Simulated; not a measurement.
# C₂H₆O₂Si: single points with varied inputs, part 2 of 2

Gaussian basis; the settings change from run to run. The steps go on from the part before.

## (8) PBE/aug-cc-pVTZ

Set apart from the defaults: atoms shaken by 0.08 Å, a grid of angular degree 47.

in.yaml

```yaml
crystal:
  periodic: [false, false, false]
  atoms:
    - {symbol: C, position_ang: [0.091330, 0.751822, 1.684914]}
    - {symbol: C, position_ang: [-0.570205, -0.017752, 0.958681]}
    - {symbol: Si, position_ang: [0.098569, -0.641155, -0.718475]}
    - {symbol: O, position_ang: [1.362890, 0.267175, -1.129974]}
    - {symbol: O, position_ang: [-1.106884, -0.455397, -1.820010]}
    - {symbol: H, position_ang: [-0.283202, 1.118829, 2.756534]}
    - {symbol: H, position_ang: [0.950210, 1.325664, 1.264990]}
    - {symbol: H, position_ang: [-1.473012, -0.627637, 1.458621]}
    - {symbol: H, position_ang: [0.243092, -2.199598, -0.911804]}
    - {symbol: H, position_ang: [1.952472, 0.095020, -1.905306]}
    - {symbol: H, position_ang: [-1.562959, 0.424328, -1.797751]}
basis:
  gaussian: {orbitals: aug-cc-pVTZ, final_grid: {core_spheres: 20, valence_spheres: 16, degree: 47}}
hamiltonian: {xc: {name: PBE}}
output: {forces: true}
```

The run is started by

```sh
$ dft run in.yaml --threads 4 --pin off --events-out ev --progress --plain --max-ram 10444MiB
```

The log of the run:

```text
Functional definition: PBE
  name "PBE"
  cite "Perdew, Burke & Ernzerhof, Phys. Rev. Lett. 77, 3865 (1996) doi:10.1103/PhysRevLett.77.3865"
  parent pbe
  parameter kappa = 0.804
  parameter beta = 0.06672455060314922
  exchange = pbe_x(kappa = kappa, mu = beta*pi^2/3)
  correlation = pbe_c(beta = beta)
1550 factors; their error is unknown
mean field evaluation 1: about -14114.6579 eV, gradient 1.1e2 eV
mean field evaluation 2: about -14020.0957 eV, gradient 2.2e2 eV
mean field evaluation 4: about -14134.8604 eV, gradient 2.5e1 eV
mean field evaluation 8: about -14136.1500 eV, gradient 1.4e-1 eV
mean field evaluation 16: about -14136.1180 eV, gradient 6.0e-3 eV
mean field -14136.11795059 eV, -519.4927528793 hartree, gradient 2.4e-5 eV, S^2 0.000000; 0 other end points of the search recorded, 0 dependent functions left out
the calculation of the forces begins
reference -14136.11801991 eV, -519.4927554267 hartree; 24, 24 occupied and 348, 348 virtual orbitals, 1550 factors
Total energy: -14136.11801991 eV, -519.4927554267 hartree
Atom 0 at     0.091330     0.751822     1.684914 Å, force     2.568914     5.773463     5.117171 eV/Å
Atom 1 at    -0.570205    -0.017752     0.958681 Å, force    -3.946938    -6.165781    -2.603414 eV/Å
Atom 2 at     0.098569    -0.641155    -0.718475 Å, force    -1.685500    -1.811713     0.482218 eV/Å
Atom 3 at     1.362890     0.267175    -1.129974 Å, force     2.267419     0.790226    -0.770577 eV/Å
Atom 4 at    -1.106884    -0.455397    -1.820010 Å, force    -1.403203     1.088044    -0.788746 eV/Å
Atom 5 at    -0.283202     1.118829     2.756534 Å, force     0.908613    -0.802434    -1.990285 eV/Å
Atom 6 at     0.950210     1.325664     1.264990 Å, force    -0.231617    -0.385856     0.522885 eV/Å
Atom 7 at    -1.473012    -0.627637     1.458621 Å, force     1.586429     1.271506    -1.282609 eV/Å
Atom 8 at     0.243092    -2.199598    -0.911804 Å, force     0.300017     1.108608     0.508382 eV/Å
Atom 9 at     1.952472     0.095020    -1.905306 Å, force    -0.798046     0.040171     0.882492 eV/Å
Atom 10 at    -1.562959     0.424328    -1.797751 Å, force     0.433912    -0.906234    -0.077517 eV/Å
Dipole moment:     0.145607     0.205580     0.020193 e Å
```

Wall time 8.5 s (4 threads of Arm Neoverse V2, shared host); peak memory 0.67 GiB.

Largest force 8.131 eV/Å, dipole 1.21 D.

## (9) BHLYP/aug-cc-pVTZ

Set apart from the defaults: finite nuclei, D3(BJ) dispersion, relativity set to scalar.

in.yaml

```yaml
crystal:
  periodic: [false, false, false]
  atoms:
    - {symbol: C, position_ang: [0.133791, 0.759617, 1.714451]}
    - {symbol: C, position_ang: [-0.503767, -0.137336, 0.965768]}
    - {symbol: Si, position_ang: [0.063030, -0.640109, -0.721531]}
    - {symbol: O, position_ang: [1.383101, 0.294139, -1.021819]}
    - {symbol: O, position_ang: [-1.126134, -0.452161, -1.842425]}
    - {symbol: H, position_ang: [-0.220795, 1.047371, 2.700613]}
    - {symbol: H, position_ang: [1.041442, 1.242183, 1.364953]}
    - {symbol: H, position_ang: [-1.408678, -0.593647, 1.365696]}
    - {symbol: H, position_ang: [0.398715, -2.080089, -0.827675]}
    - {symbol: H, position_ang: [1.880471, 0.108551, -1.818954]}
    - {symbol: H, position_ang: [-1.575874, 0.394582, -1.858478]}
basis:
  gaussian: {orbitals: aug-cc-pVTZ, nuclear_model: gaussian}
hamiltonian: {xc: {name: BHLYP}, dispersion: d3bj, pseudopotentials: {relativity: scalar}}
output: {forces: true}
```

The command is unchanged.

The log of the run:

```text
Functional definition: BHLYP
  name "BHLYP"
  cite "Becke, J. Chem. Phys. 98, 1372 (1993) doi:10.1063/1.464304"
  cite "Becke, Phys. Rev. A 38, 3098 (1988) doi:10.1103/PhysRevA.38.3098"
  cite "Lee, Yang & Parr, Phys. Rev. B 37, 785 (1988) doi:10.1103/PhysRevB.37.785"
  parameter a = 0.5
  exchange = (1 - a)*b88_x + a*exact_x
  correlation = lyp_c
1683 factors; their error is unknown
mean field evaluation 1: about -14153.4010 eV, gradient 7.5e1 eV
mean field evaluation 2: about -14151.9933 eV, gradient 8.1e1 eV
mean field evaluation 4: about -14163.3656 eV, gradient 2.7e0 eV
mean field evaluation 8: about -14163.3817 eV, gradient 1.8e-1 eV
mean field evaluation 16: about -14163.4787 eV, gradient 9.2e-5 eV
mean field -14163.47868606 eV, -520.4982413619 hartree, gradient 2.4e-5 eV, S^2 0.000000; 0 other end points of the search recorded, 0 dependent functions left out
the calculation of the forces begins
reference -14163.47890209 eV, -520.4982493010 hartree; 24, 24 occupied and 348, 348 virtual orbitals, 1683 factors
Total energy: -14163.78983728 eV, -520.5096759585 hartree
Relativity: scalar
Atom 0 at     0.133791     0.759617     1.714451 Å, force    -0.079428    -0.127395    -0.110406 eV/Å
Atom 1 at    -0.503767    -0.137336     0.965768 Å, force    -0.019862     0.203833     0.343056 eV/Å
Atom 2 at     0.063030    -0.640109    -0.721531 Å, force     0.042043    -0.178570     0.028920 eV/Å
Atom 3 at     1.383101     0.294139    -1.021819 Å, force     0.117017    -0.242421    -0.492307 eV/Å
Atom 4 at    -1.126134    -0.452161    -1.842425 Å, force    -0.104973     0.542776     0.136036 eV/Å
Atom 5 at    -0.220795     1.047371     2.700613 Å, force     0.119851    -0.107126    -0.342326 eV/Å
Atom 6 at     1.041442     1.242183     1.364953 Å, force    -0.320798    -0.169444     0.116897 eV/Å
Atom 7 at    -1.408678    -0.593647     1.365696 Å, force     0.307193     0.162994    -0.120803 eV/Å
Atom 8 at     0.398715    -2.080089    -0.827675 Å, force    -0.038985     0.263980     0.022405 eV/Å
Atom 9 at     1.880471     0.108551    -1.818954 Å, force    -0.247155     0.141888     0.451331 eV/Å
Atom 10 at    -1.575874     0.394582    -1.858478 Å, force     0.225097    -0.490514    -0.032803 eV/Å
Dipole moment:     0.009929     0.184033     0.016436 e Å
```

Wall time 11 s (4 threads of Arm Neoverse V2, shared host); peak memory 1.6 GiB.

Largest force 0.569 eV/Å, dipole 0.89 D.

## (10) r2SCAN50/STO-3G

This run has charge +1, multiplicity 2, D4 dispersion.

Edit in.yaml of step 9 so:

```diff
@@ -15,4 +15,6 @@
 basis:
-  gaussian: {orbitals: aug-cc-pVTZ, nuclear_model: gaussian}
-hamiltonian: {xc: {name: BHLYP}, dispersion: d3bj, pseudopotentials: {relativity: scalar}}
+  gaussian: {orbitals: STO-3G}
+total_charge: 1
+magnetization: {spin_polarized: true, initial_magnetization: 1}
+hamiltonian: {xc: {name: r2SCAN50}, dispersion: d4}
 output: {forces: true}
```

The command is unchanged.

The log of the run:

```text
Functional definition: r2SCAN50
  name "r2SCAN50"
  cite "Bursch, Neugebauer, Ehlert & Grimme, J. Chem. Phys. 156, 134105 (2022) doi:10.1063/5.0086040"
  cite "Furness, Kaplan, Ning, Perdew & Sun, J. Phys. Chem. Lett. 11, 8208 (2020) doi:10.1021/acs.jpclett.0c02405"
  cite "Furness, Kaplan, Ning, Perdew & Sun, J. Phys. Chem. Lett. 11, 9248 (2020) doi:10.1021/acs.jpclett.0c03077"
  parent r2scan
  parameter a = 0.5
  parameter k0 = 0.174
  parameter k1 = 0.065
  parameter a1 = 4.9479
  exchange = (1 - a)*r2scan_x(k0 = k0, k1 = k1, a1 = a1) + a*exact_x
  correlation = r2scan_c
456 factors; integrals over basis functions are off by at most 3.6e-5 eV
mean field evaluation 1: about -13951.6663 eV, gradient 2.6e1 eV
mean field evaluation 2: about -13947.4822 eV, gradient 3.9e1 eV
mean field evaluation 4: about -13956.5406 eV, gradient 5.4e0 eV
mean field evaluation 8: about -13956.9312 eV, gradient 3.5e0 eV
mean field evaluation 16: about -13957.1767 eV, gradient 4.5e-2 eV
mean field evaluation 32: about -13956.8355 eV, gradient 5.8e0 eV
mean field -13957.17681968 eV, -512.9167876092 hartree, gradient 3.6e-6 eV, S^2 0.779886; 6 other end points of the search recorded, 0 dependent functions left out
the calculation of the forces begins
reference -13957.17682393 eV, -512.9167877652 hartree; 24, 23 occupied and 11, 12 virtual orbitals, 456 factors
Total energy: -13957.23848572 eV, -512.9190537942 hartree
Atom 0 at     0.133791     0.759617     1.714451 Å, force    -0.294313    -0.732054    -0.918663 eV/Å
Atom 1 at    -0.503767    -0.137336     0.965768 Å, force    -0.118875     0.752487     0.021982 eV/Å
Atom 2 at     0.063030    -0.640109    -0.721531 Å, force     1.579240    -3.798350     4.701357 eV/Å
Atom 3 at     1.383101     0.294139    -1.021819 Å, force    -0.516008     1.956990     1.273880 eV/Å
Atom 4 at    -1.126134    -0.452161    -1.842425 Å, force    -0.252917    -1.775395    -2.304552 eV/Å
Atom 5 at    -0.220795     1.047371     2.700613 Å, force     0.023423    -0.069043     0.118997 eV/Å
Atom 6 at     1.041442     1.242183     1.364953 Å, force     0.131312     0.204112     0.048619 eV/Å
Atom 7 at    -1.408678    -0.593647     1.365696 Å, force     0.164547    -0.042454    -0.188877 eV/Å
Atom 8 at     0.398715    -2.080089    -0.827675 Å, force    -0.368057     1.253626    -0.284615 eV/Å
Atom 9 at     1.880471     0.108551    -1.818954 Å, force     1.468388    -0.633239    -2.278193 eV/Å
Atom 10 at    -1.575874     0.394582    -1.858478 Å, force    -1.816741     2.883320    -0.189936 eV/Å
Dipole moment:    -0.151911     0.086035    -0.805725 e Å
```

Run time: 4.2 s. Hardware: 4 threads of Arm Neoverse V2, shared host.

Largest force 6.247 eV/Å, ⟨S²⟩ 0.780.

## (11) The runs in one table

```
                level  charge  multiplicity  geometry  functions  energy (eV)   time
     SVWN5/def2-mTZVP       0             3   relaxed        126   -14062.273  0.7 s
CAM-B3LYP/aug-cc-pVDZ       0             1   relaxed        173   -14143.835  2.5 s
      r2SCANh/cc-pVTZ       0             1   relaxed        238   -14144.084  3.9 s
    PBE-QIDH/def2-SVP       0             1    shaken        104   -14122.421  1.4 s
 r2SCAN0/x2c-TZVPPall       0             1    shaken        250   -14163.523  3.8 s
       B2PLYP/pcseg-2       0             1   relaxed        238   -14140.819   12 s
      PBE/aug-cc-pVTZ       0             1    shaken        372   -14136.118  8.5 s
    BHLYP/aug-cc-pVTZ       0             1   relaxed        372   -14163.790   11 s
      r2SCAN50/STO-3G       1             2   relaxed         35   -13957.238  4.2 s
```

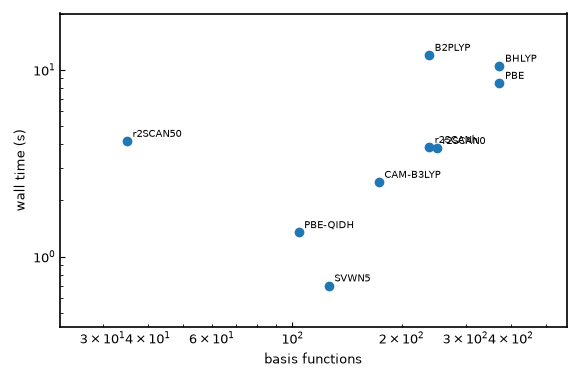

Wall time against the number of basis functions (shared host).

## (12) Summary of results

What follows sums up all 2 parts.

| quantity | value |
| --- | --- |
| runs | 9 |
| quickest | SVWN5/def2-mTZVP, 0.7 s |
| slowest | B2PLYP/pcseg-2, 12 s |
| spread of total energies, same state and geometry | 23.0 eV |
| dipole, same state and geometry | 0.89 to 1.01 D |

In words: Run time spans a factor of 17, from SVWN5/def2-mTZVP to B2PLYP/pcseg-2. The jobs differ in tasks and options as well as level. Total energies at one charge and spin differ by 23 eV between levels, so only differences within one level mean anything. Some of these runs are scalar-relativistic and others not, which shifts the totals of all-electron atoms past neon by several eV an atom and more; core potentials, where a basis has them, take the core out of the total altogether. At the PBE0-D4/def2-TZVP geometry and in the same state, the sound runs without point charges leave forces up to 0.57 eV/Å (BHLYP/aug-cc-pVTZ), against 8.1 eV/Å where the atoms were moved. At that geometry and state the dipole changes by 14 % between the lowest and highest value.
